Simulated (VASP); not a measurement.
# EuMg₂Sb₂ seen along its three axes

EuMg₂Sb₂ in the trigonal space group P3̄m1, with a = 4.685 Å and c = 7.619 Å. Cell and atoms were relaxed with PBEsol+U in VASP.

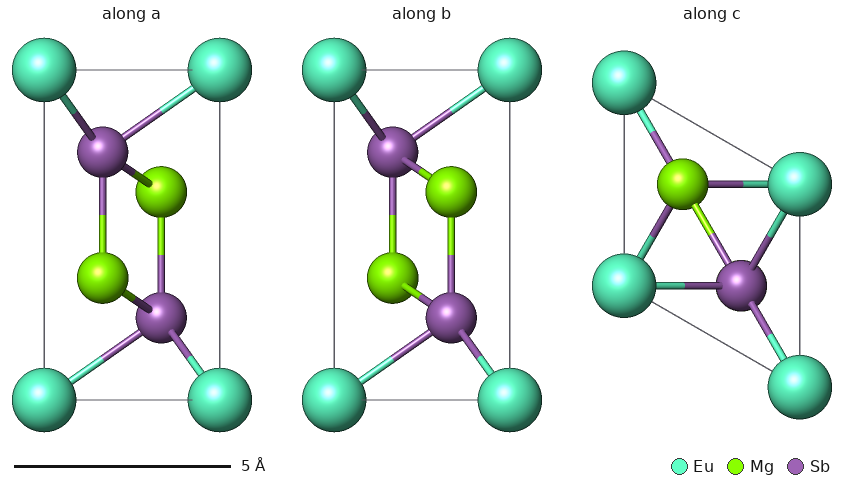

Down c the outline of the cell is a rhombus with angles of 60° and 120°, 4.69 Å on a side. The other two views show the cell's height c = 7.62 Å.

Atoms that lie behind one another merge in such a view: the 12 balls drawn show at 8 places down a, 8 places down b and 6 places down c.

The run (VASP, cell relaxation, PBEsol+U, spin-polarised, EuMg2Sb2, 10 atoms, k-mesh 7×7×7, cutoff 450 eV) took 35 min on 8 MPI ranks of Intel Xeon 6975P-C (Granite Rapids), shared host.
